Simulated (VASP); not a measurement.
# Ti2O3 (Tistarite): the relaxed cell at several levels

Aim: relax Ti2O3 (Tistarite) at several levels and hold each cell against experiment. The levels: LDA, PBEsol, r2SCAN, r2SCAN + rVV10, optB88-vdW, vdW-DF-cx, optB86b-vdW and r2SCAN + D4. The start is a cell from a database of measured crystal structures.

Method: LDA, no spin polarisation; plane waves and PAW (Ti_sv, O), in the first sound run; inputs show where later runs differ, in VASP 6.6.1.

The experiments to compare with:

“Metallic ground states of undoped Ti2O3 films induced by elongated c-axis lattice constant” (2020, pmc:7747712) quotes from earlier work for Ti2O3, corundum (bulk reference, 300 K): lattice constant c (c, bulk) 13.61 Å [literature value quoted for comparison].

The database entry behind the starting cell differs from later determinations by our own check (about 0.2 % off), so it need not match the best structure at ambient conditions.

### 1. Starting point

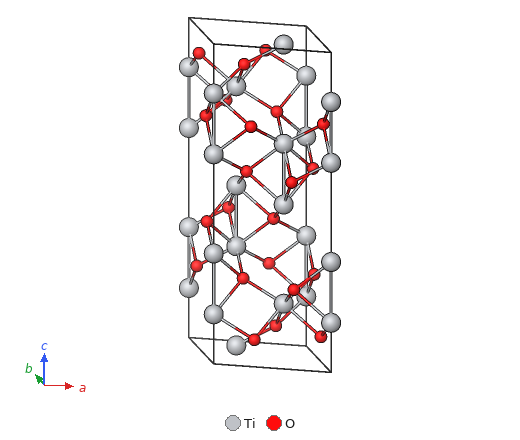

The starting structure, seen slightly off an axis (titanium light grey, oxygen red). This picture shows the conventional cell, with its axes. Some periodic images of atoms are drawn too.

As a file:

```xyz
10
Lattice="2.5745 1.4864 4.5473 -2.5745 1.4864 4.5473 0.0000 -2.9728 4.5473" Properties=species:S:1:pos:R:3 pbc="T T T"
Ti    0.0000    0.0000    4.7065
Ti    0.0000    0.0000    2.1145
Ti    0.0000    0.0000    8.9355
Ti    0.0000    0.0000   11.5275
O    -0.9423    1.4864    7.9578
O    -0.8161   -1.5592    7.9578
O     1.7584    0.0728    7.9578
O     0.9423   -1.4864    5.6842
O     0.8161    1.5592    5.6842
O    -1.7584   -0.0728    5.6842
```

### 2. Relaxation with LDA

Properties are meant for the cell that this level of theory prefers, so cell and atoms are relaxed first (ISIF = 3) until forces and stress are small; EDIFFG sets the threshold. LDA, the lowest rung, knows the local density alone.

INCAR

```
SYSTEM = Ti2O3
PREC = Accurate
ENCUT = 560
EDIFF = 1E-06
NELM = 100
ISMEAR = -1
SIGMA = 0.05
LREAL = .FALSE.
ALGO = Normal
GGA = CA
NBANDS = 52
LASPH = .TRUE.
LORBIT = 11
LWAVE = .FALSE.
LCHARG = .FALSE.
KPAR = 8
IBRION = 2
NSW = 60
ISIF = 3
EDIFFG = -0.01
```

POSCAR

```
Ti2O3
1.0
    2.5745000000      1.4863882680      4.5473333333
   -2.5745000000      1.4863882680      4.5473333333
    0.0000000000     -2.9727765361      4.5473333333
Ti O
4 6
Direct
    0.3450000000      0.3450000000      0.3450000000
    0.1550000000      0.1550000000      0.1550000000
    0.6550000000      0.6550000000      0.6550000000
    0.8450000000      0.8450000000      0.8450000000
    0.5670000000      0.9330000000      0.2500000000
    0.2500000000      0.5670000000      0.9330000000
    0.9330000000      0.2500000000      0.5670000000
    0.4330000000      0.0670000000      0.7500000000
    0.7500000000      0.4330000000      0.0670000000
    0.0670000000      0.7500000000      0.4330000000
```

KPOINTS

```
Automatic mesh
0
Gamma
5 5 5
0 0 0
```

The projector-augmented-wave data sets are Ti_sv and O (PBE family, release 64).

Command:

```bash
$ mpirun -np 8 vasp_std
```

The log of the run:

```text
[banner, memory and clock lines left out]
running    8 mpi-ranks, on    1 nodes
 distrk:  each k-point on    1 cores,    8 groups
 distr:  one band on    1 cores,    1 groups

 POSCAR found type information on POSCAR TiO
 POSCAR found :  2 types and      10 ions
|                                                                             |
|           W    W    AA    RRRRR   N    N  II  N    N   GGGG   !!!           |
|           W    W   A  A   R    R  NN   N  II  NN   N  G    G  !!!           |
|           W    W  A    A  R    R  N N  N  II  N N  N  G       !!!           |
|           W WW W  AAAAAA  RRRRR   N  N N  II  N  N N  G  GGG   !            |
|           WW  WW  A    A  R   R   N   NN  II  N   NN  G    G                |
|           W    W  A    A  R    R  N    N  II  N    N   GGGG   !!!           |
|                                                                             |
|     For optimal performance we recommend to set                             |
|       NCORE = 2 up to number-of-cores-per-socket                            |
|     NCORE specifies how many cores store one orbital (NPAR=cpu/NCORE).      |
|     This setting can greatly improve the performance of VASP for DFT.       |
|     The default, NCORE=1 might be grossly inefficient on modern             |
|     multi-core architectures or massively parallel machines. Do your        |
|     Unfortunately you need to use the default for GW and RPA                |
|     calculations (for HF NCORE is supported but not extensively tested      |
|     yet).                                                                   |
|                                                                             |

|                                                                             |
|               ----> ADVICE to this user running VASP <----                  |
|                                                                             |
|     You enforced a specific xc type in the INCAR file but a different       |
|     [... a line on the potential file left out ...]
|     I HOPE YOU KNOW WHAT YOU ARE DOING!                                     |
|                                                                             |

 LDA part: xc-table for (Slater(with rela. corr.)+CA(PZ))
 , standard interpolation
 POSCAR, INCAR and KPOINTS ok, starting setup
 FFT: planning ... GRIDC
 FFT: planning ... GRID_SOFT
 FFT: planning ... GRID
 WAVECAR not read
 entering main loop
       N       E                     dE             d eps       ncg     rms          rms(c)
DAV:   1     0.134407480473E+04    0.13441E+04   -0.43938E+04  2016   0.207E+03
DAV:   2     0.146855005162E+03   -0.11972E+04   -0.11518E+04  1980   0.631E+02
DAV:   3    -0.977612874410E+02   -0.24462E+03   -0.23924E+03  2600   0.245E+02
DAV:   4    -0.118173893821E+03   -0.20413E+02   -0.20068E+02  2944   0.726E+01
DAV:   5    -0.119418484275E+03   -0.12446E+01   -0.12387E+01  3176   0.149E+01    0.354E+01
DAV:   6    -0.997947436389E+02    0.19624E+02   -0.13614E+02  2872   0.774E+01    0.140E+01
DAV:   7    -0.993777421956E+02    0.41700E+00   -0.14309E+01  2800   0.200E+01    0.853E+00
DAV:   8    -0.992530519923E+02    0.12469E+00   -0.15065E+00  2636   0.823E+00    0.149E+00
DAV:   9    -0.992406370708E+02    0.12415E-01   -0.28137E-01  2628   0.395E+00    0.116E+00
DAV:  10    -0.992457997826E+02   -0.51627E-02   -0.32960E-02  2652   0.117E+00    0.244E-01
DAV:  11    -0.992449458448E+02    0.85394E-03   -0.55426E-03  2556   0.545E-01    0.762E-02
DAV:  12    -0.992449753181E+02   -0.29473E-04   -0.73827E-04  2804   0.154E-01    0.380E-02
DAV:  13    -0.992449728055E+02    0.25126E-05   -0.90750E-05  2892   0.445E-02    0.198E-02
DAV:  14    -0.992449708788E+02    0.19267E-05   -0.17388E-05  2324   0.250E-02    0.555E-03
DAV:  15    -0.992449704119E+02    0.46694E-06   -0.56548E-06  2044   0.152E-02
   1 F= -.99244970E+02 E0= -.99230814E+02  d E =-.992450E+02
 curvature:   0.00 expect dE= 0.000E+00 dE for cont linesearch  0.000E+00
 trial: gam= 0.00000 g(F)=  0.369E-01 g(S)=  0.927E+00 ort = 0.000E+00 (trialstep = 0.100E+01)
 search vector abs. value=  0.964E+00
 bond charge predicted
       N       E                     dE             d eps       ncg     rms          rms(c)
DAV:   1    -0.107155827656E+03   -0.79109E+01   -0.25578E+02  2584   0.128E+02    0.260E+01
DAV:   2    -0.100320252110E+03    0.68356E+01   -0.27375E+01  2560   0.366E+01    0.109E+01
DAV:   3    -0.989210280157E+02    0.13992E+01   -0.10633E+01  2420   0.196E+01    0.334E+00
DAV:   4    -0.990666242411E+02   -0.14560E+00   -0.24534E+00  2536   0.780E+00    0.139E+00
DAV:   5    -0.990746923003E+02   -0.80681E-02   -0.50293E-02  2388   0.139E+00    0.113E+00
DAV:   6    -0.991367207864E+02   -0.62028E-01   -0.16584E-01  2004   0.195E+00    0.111E+00
DAV:   7    -0.991756489139E+02   -0.38928E-01   -0.13347E-01  3240   0.130E+00    0.562E-01
DAV:   8    -0.991773890724E+02   -0.17402E-02   -0.72028E-03  2464   0.550E-01    0.152E-01
DAV:   9    -0.991775905461E+02   -0.20147E-03   -0.19785E-03  3056   0.186E-01    0.311E-02
DAV:  10    -0.991775877536E+02    0.27926E-05   -0.14621E-04  2632   0.741E-02    0.352E-02
DAV:  11    -0.991775940390E+02   -0.62855E-05   -0.31542E-05  2192   0.314E-02    0.525E-03
DAV:  12    -0.991775941228E+02   -0.83788E-07   -0.26820E-06  1688   0.724E-03
   2 F= -.99177594E+02 E0= -.99162931E+02  d E =0.673763E-01
[... from here on, the cycles between the ionic steps are left out ...]
   3 F= -.99485632E+02 E0= -.99471107E+02  d E =-.240661E+00
   4 F= -.99485667E+02 E0= -.99471134E+02  d E =-.240697E+00
   5 F= -.99521411E+02 E0= -.99505165E+02  d E =-.357440E-01
   6 F= -.99530482E+02 E0= -.99513008E+02  d E =-.448153E-01
   7 F= -.99530582E+02 E0= -.99513222E+02  d E =-.449145E-01
   8 F= -.99533158E+02 E0= -.99515904E+02  d E =-.257616E-02
   9 F= -.99533160E+02 E0= -.99515912E+02  d E =-.257851E-02
  10 F= -.99533136E+02 E0= -.99515975E+02  d E =0.246878E-04
 trial-energy change:    0.000025  1 .order    0.000010   -0.000299    0.000319
 step:   0.4732(harm=  0.5093)  dis= 0.00040  next Energy=   -99.533226 (dE=-0.657E-04)
 bond charge predicted
       N       E                     dE             d eps       ncg     rms          rms(c)
DAV:   1    -0.995338217470E+02   -0.68657E-03   -0.27433E-02  2456   0.127E+00    0.217E-01
DAV:   2    -0.995333270942E+02    0.49465E-03   -0.23750E-03  2552   0.339E-01    0.971E-02
DAV:   3    -0.995332112158E+02    0.11588E-03   -0.90428E-04  2172   0.168E-01    0.284E-02
DAV:   4    -0.995332180424E+02   -0.68266E-05   -0.18973E-04  2704   0.576E-02    0.163E-02
DAV:   5    -0.995332212547E+02   -0.32124E-05   -0.58950E-06  1928   0.167E-02    0.999E-03
DAV:   6    -0.995332268579E+02   -0.56032E-05   -0.83571E-06  2352   0.109E-02    0.817E-03
DAV:   7    -0.995332295019E+02   -0.26440E-05   -0.50206E-06  2208   0.109E-02    0.140E-03
DAV:   8    -0.995332296468E+02   -0.14490E-06   -0.59124E-07   988   0.418E-03
  11 F= -.99533230E+02 E0= -.99516020E+02  d E =-.693976E-04
 curvature:  -0.27 expect dE=-0.727E-05 dE for cont linesearch -0.610E-08
 trial: gam= 0.07833 g(F)=  0.211E-04 g(S)=  0.599E-05 ort = 0.261E-05 (trialstep = 0.938E+00)
 search vector abs. value=  0.293E-04
 reached required accuracy - stopping structural energy minimisation
```

Run time: 3 min. Hardware: 8 MPI ranks of AMD EPYC 7R43, shared host; peak memory 2.3 GiB; 23 min of CPU time.

The logs omit lines about the potential files and the build; timing stands in the text.

From OUTCAR (step 2):

```text
ion  position               nearest neighbor table
   1  0.345  0.345  0.345-   9 2.01  10 2.01   8 2.01   7 2.08   5 2.08   6 2.08   2 2.59
   2  0.155  0.155  0.155-  10 2.01   9 2.01   8 2.01   6 2.08   5 2.08   7 2.08   1 2.59
   3  0.655  0.655  0.655-   6 2.01   7 2.01   5 2.01  10 2.08   8 2.08   9 2.08   4 2.59
   4  0.845  0.845  0.845-   7 2.01   6 2.01   5 2.01   9 2.08   8 2.08  10 2.08   3 2.59
   5  0.567  0.933  0.250-   3 2.01   4 2.01   1 2.08   2 2.08
   6  0.250  0.567  0.933-   3 2.01   4 2.01   2 2.08   1 2.08
   7  0.933  0.250  0.567-   4 2.01   3 2.01   1 2.08   2 2.08
   8  0.433  0.067  0.750-   1 2.01   2 2.01   3 2.08   4 2.08
   9  0.750  0.433  0.067-   1 2.01   2 2.01   4 2.08   3 2.08
  10  0.067  0.750  0.433-   2 2.01   1 2.01   3 2.08   4 2.08

  LATTYP: Found a trigonal (rhomboedric) cell.
 ALAT       =     5.4328299051
 COS(alpha) =     0.5508787832

 Subroutine GETGRP returns: Found 12 space group operations
 (whereof  6 operations were pure point group operations)

The static configuration has the point symmetry S_6 .
 The point group associated with its full space group is D_3d.

 Found     19 irreducible k-points:

   k-points           NKPTS =     19   k-points in BZ     NKDIM =     19   number of bands    NBANDS=     52

   dimension x,y,z NGX =    42 NGY =   42 NGZ =   42
   dimension x,y,z NGXF=    84 NGYF=   84 NGZF=   84

   ENCUT  =  560.0 eV  41.16 Ry    6.42 a.u.  10.48 10.48 10.48*2*pi/ulx,y,z

   NELECT =      84.0000    total number of electrons

 k-points in reciprocal lattice and weights: Automatic mesh
   0.00000000  0.00000000  0.00000000       0.008
   0.20000000  0.00000000 -0.00000000       0.048
   0.40000000  0.00000000  0.00000000       0.048
   0.20000000  0.20000000 -0.00000000       0.048
   0.40000000  0.20000000 -0.00000000       0.096
  -0.40000000  0.20000000  0.00000000       0.096
  -0.20000000  0.20000000  0.00000000       0.048
   0.40000000  0.40000000  0.00000000       0.048
  -0.40000000  0.40000000  0.00000000       0.048
[...]
0.40000000  0.40000000  0.40000000       0.016
  -0.40000000  0.40000000  0.40000000       0.048

 average (electrostatic) potential at core
       1 -72.6392       2 -72.6392       3 -72.6392       4 -72.6392       5 -67.8998
       6 -67.8998       7 -67.8998       8 -67.8998       9 -67.8998      10 -67.8998

 E-fermi :   8.9710

 k-point     1 :       0.0000    0.0000    0.0000
  band No.  band energies     occupation
    ...
     39       4.8335      2.00000
     40       4.8397      2.00000
     41       8.1333      2.00000
     42       8.8943      1.64565
     43       8.8943      1.64565
     44       9.4629      0.00011
     45       9.4629      0.00011
     46       9.4730      0.00009
     47       9.4730      0.00009
     48       9.6193      0.00000
    ...

 k-point     2 :       0.2000    0.0000   -0.0000
  band No.  band energies     occupation
    ...
     38       4.2450      2.00000
     39       4.6239      2.00000
     40       4.6931      2.00000
     41       8.1991      2.00000
     42       8.6443      1.99710
     43       9.0596      0.29058
     44       9.3929      0.00043
     45       9.5516      0.00002
     46       9.5677      0.00001
     47       9.7251      0.00000
    ...

 k-point     3 :       0.4000    0.0000    0.0000
  band No.  band energies     occupation
    ...
     38       3.9059      2.00000
     39       4.5539      2.00000
     40       4.6715      2.00000
     41       8.2651      2.00000
     42       8.3464      1.99999
     43       9.3013      0.00270
     44       9.3821      0.00054
     45       9.6778      0.00000
     46       9.6963      0.00000
     47      10.1057      0.00000
    ...

  Total        0.0224788      0.0224788     -0.0151734      0.0000000      0.0000000      0.0000000
  in kB        0.3621181      0.3621181     -0.2444332      0.0000000      0.0000000      0.0000000
  external PRESSURE =       0.1599343 kB  Pullay stress =       0.0000000 kB

  energy-cutoff  :      560.00
  volume of cell :       99.46
      direct lattice vectors                 reciprocal lattice vectors
     2.498716926  1.442634890  4.598418959     0.200102699  0.115529347  0.072488683
    -2.498716926  1.442634890  4.598418959    -0.200102699  0.115529347  0.072488683
    -0.000000000 -2.885269780  4.598418959     0.000000000 -0.231058694  0.072488683

 POSITION                                       TOTAL-FORCE (eV/Angst)
 -----------------------------------------------------------------------------------
     -0.00000     -0.00000      4.76997        -0.000000     -0.000000      0.009625
     -0.00000     -0.00000      2.12766        -0.000000      0.000000     -0.009625
     -0.00000     -0.00000      9.02529        -0.000000      0.000000     -0.009625
     -0.00000     -0.00000     11.66760        -0.000000     -0.000000      0.009625
     -0.94177      1.44263      8.04723        -0.003320      0.000000     -0.000000
     -0.77847     -1.53691      8.04723         0.001660     -0.002876      0.000000
      1.72024      0.09428      8.04723         0.001660      0.002876     -0.000000
      0.94177     -1.44263      5.74802         0.003320      0.000000     -0.000000
      0.77847      1.53691      5.74802        -0.001660      0.002876     -0.000000
     -1.72024     -0.09428      5.74802        -0.001660     -0.002876      0.000000
 -----------------------------------------------------------------------------------
    total drift:                               -0.000000     -0.000000      0.000000

  FREE ENERGIE OF THE ION-ELECTRON SYSTEM (eV)
  ---------------------------------------------------
  free  energy   TOTEN  =       -99.5332296468 eV

  energy  without entropy=      -99.4988108653  energy(sigma->0) =      -99.51602026

 reached required accuracy - stopping structural energy minimisation

 total charge
# of ion       s       p       d       tot
------------------------------------------
    1        2.195   6.244   1.971  10.409
    2        2.195   6.244   1.971  10.409
    3        2.195   6.244   1.971  10.409
    4        2.195   6.244   1.971  10.409
    5        1.547   3.508   0.000   5.055
    6        1.547   3.508   0.000   5.055
    7        1.547   3.508   0.000   5.055
    8        1.547   3.508   0.000   5.055
    9        1.547   3.508   0.000   5.055
   10        1.547   3.508   0.000   5.055
--------------------------------------------------
tot         18.062  46.022   7.884  71.968

[... 3 further parts left out ...]
```

CONTCAR:

```
Ti2O3
   1.00000000000000
     2.4987169261254230    1.4426348898987080    4.5984189590230118
    -2.4987169261254230    1.4426348898987080    4.5984189590230118
    -0.0000000000000000   -2.8852697798955567    4.5984189590233466
  Ti              O
     4     6
Direct
     0.3457687937403633    0.3457687937403633    0.3457687937403632
     0.1542312062596367    0.1542312062596367    0.1542312062596368
     0.6542312062596367    0.6542312062596367    0.6542312062596368
     0.8457687937403633    0.8457687937403633    0.8457687937403632
     0.5615494419504390    0.9384505580495610    0.2500000000000000
     0.2500000000000001    0.5615494419504390    0.9384505580495607
     0.9384505580495610    0.2499999999999999    0.5615494419504393
     0.4384505580495611    0.0615494419504389    0.7500000000000000
     0.7499999999999999    0.4384505580495610    0.0615494419504394
     0.0615494419504390    0.7500000000000001    0.4384505580495605
```

This run has no spin polarisation, although Ti can carry a moment. The k-mesh is coarse for a metal. The PAW data sets were made with PBE, though LDA sets exist; this is a small mismatch. The run keeps the 12 symmetry operations of its start, so it cannot find a distortion of lower symmetry.

The steps of the relaxation:

| step | energy less that of the first step (eV) | largest force (eV/Å) | pressure (GPa) | volume (Å³) |
| --- | --- | --- | --- | --- |
| 1 | 0.0000 | 0.3513 | -11.77 | 104.41 |
| 2 | 0.0674 | 0.2961 | 18.74 | 93.22 |
| 3 | -0.2407 | 0.1561 | 0.83 | 98.95 |
| 4 | -0.2407 | 0.1580 | 1.11 | 98.84 |
| 5 | -0.2764 | 0.1202 | 0.64 | 99.09 |
| 6 | -0.2855 | 0.1047 | 0.22 | 99.31 |
| 7 | -0.2856 | 0.0953 | 0.23 | 99.29 |
| 8 | -0.2882 | 0.0142 | -0.18 | 99.53 |
| 9 | -0.2882 | 0.0106 | -0.21 | 99.54 |
| 10 | -0.2882 | 0.0167 | 0.25 | 99.36 |
| 11 | -0.2883 | 0.0096 | 0.02 | 99.46 |

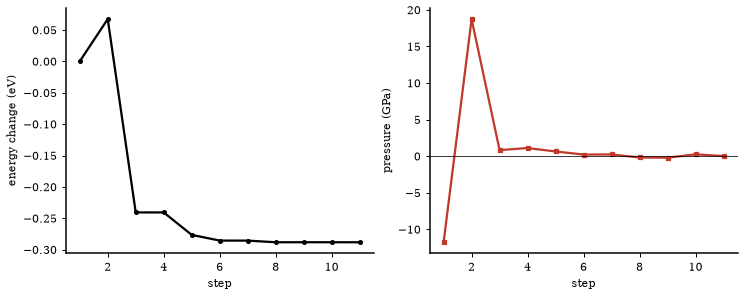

Energy and pressure along the relaxation.

```
conventional cell, symmetrised  before   after  change
                         a (Å)   5.149   4.997  -2.9 %
                         b (Å)   5.149   4.997  -2.9 %
                         c (Å)  13.642  13.795  +1.1 %
              volume (Å³/atom)   10.44    9.95  -4.7 %
```

The atoms that moved most (Å, as changes of fractional coordinates times the final cell):

| atom | dx | dy | dz | length |
| --- | --- | --- | --- | --- |
| O8 | 0.027 | 0.000 | 0.000 | 0.027 |
| O5 | -0.027 | 0.000 | 0.000 | 0.027 |
| O10 | -0.014 | -0.024 | 0.000 | 0.027 |
| O9 | -0.014 | 0.024 | 0.000 | 0.027 |
| O7 | 0.014 | 0.024 | 0.000 | 0.027 |
| O6 | 0.014 | -0.024 | 0.000 | 0.027 |
| Ti3 | 0.000 | 0.000 | -0.011 | 0.011 |
| Ti4 | 0.000 | 0.000 | 0.011 | 0.011 |

Final coordinates:

```
Ti O
1.0
     2.49872    1.44263    4.59842
    -2.49872    1.44263    4.59842
     0.00000   -2.88527    4.59842
Ti O
4 6
Cartesian
  0.0000 0.0000 4.7700
  0.0000 0.0000 2.1277
  0.0000 0.0000 9.0253
  0.0000 0.0000 11.6676
  -0.9418 1.4426 8.0472
  -0.7785 -1.5369 8.0472
  1.7202 0.0943 8.0472
  0.9418 -1.4426 5.7480
  0.7785 1.5369 5.7480
  -1.7202 -0.0943 5.7480
```

This step gave:

- electrons: 84
- bands: 52
- irreducible k points: 19
- symmetry operations: 12
- free energy (TOTEN): -99.5332 eV
- energy at zero smearing: -99.5160 eV
- Fermi energy: 8.971 eV
- pressure: 0.01599 GPa
- metallic: yes
- SCF cycles over all ionic steps: 93

It ends with a largest force of 0.010 eV/Å and a pressure of 0.02 GPa. The volume lies -4.7 % from that of the database's start, which holds the thermal and zero-point expansion of its experiment. LDA is known to overbind. The conventional cell has a = 4.997 and c = 13.795 Å.

(Part 1 of 4 ends here.)

[Lines on the potential files, build, host, timing and source positions are cut from VASP's logs without a mark.]

[Logs are printed without paths, hosts, clocks, repeated set-up lines and the standing remarks that a program may print on its own settings, such as how far it seeks lower states.]

[Hosts, paths, dates, database ids (printed as entryN), source tags and the programs' standing remarks are cut or masked in the printed files.]

[A measured line is paired with the nearest computed mode of its activity, which favours agreement.]

[In band tables of VASP the shares of atoms and orbitals are scaled to a sum of 1 inside the atoms' spheres.]
